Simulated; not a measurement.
# ε₂ of CaS: PBE, r²SCAN and LDA compared

Oldhamite (CaS), space group Fm3̄m (No. 225); a = 5.686 Å. The same cell was run with PBE, r²SCAN and LDA on 8 × 8 × 8 k-points, for independent particles. The plot shows ε₂.

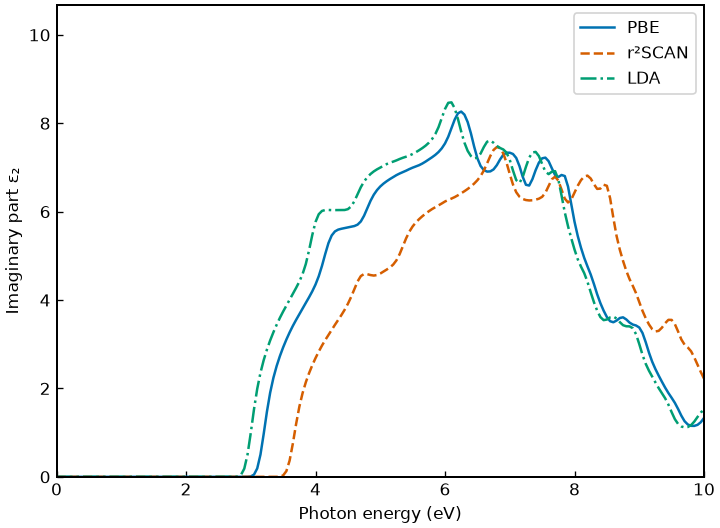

| functional | smallest vertical gap (eV) | ε∞ |
| --- | --- | --- |
| PBE | 3.16 | 5.46 |
| r²SCAN | 3.62 | 4.86 |
| LDA | 2.96 | 5.78 |

r²SCAN opens the widest vertical gap, 3.62 eV, 0.66 eV more than LDA, and has the lowest ε∞. Small bumps can be left over from the k-mesh. Excitons are missing, so measured absorption is stronger near its onset. Local fields are left out. With PBE the smallest gap of all, 2.42 eV on the mesh, is indirect; the weak absorption that sets in there needs phonons and is missing here. All of these functionals as a rule give too small a gap.

Values given without a source come from calculations.

Run times and hardware (SCF and optical response, CaS, 2 atoms, k-mesh 7×7×7, dense mesh 8×8×8), all on 4 threads of Arm Neoverse V2, shared host:

| level | cutoff | wall time |
| --- | --- | --- |
| PBE | 420 eV | 3.3 s |
| LDA | 420 eV | 3.6 s |
| r2SCAN | 500 eV | 5.8 s |
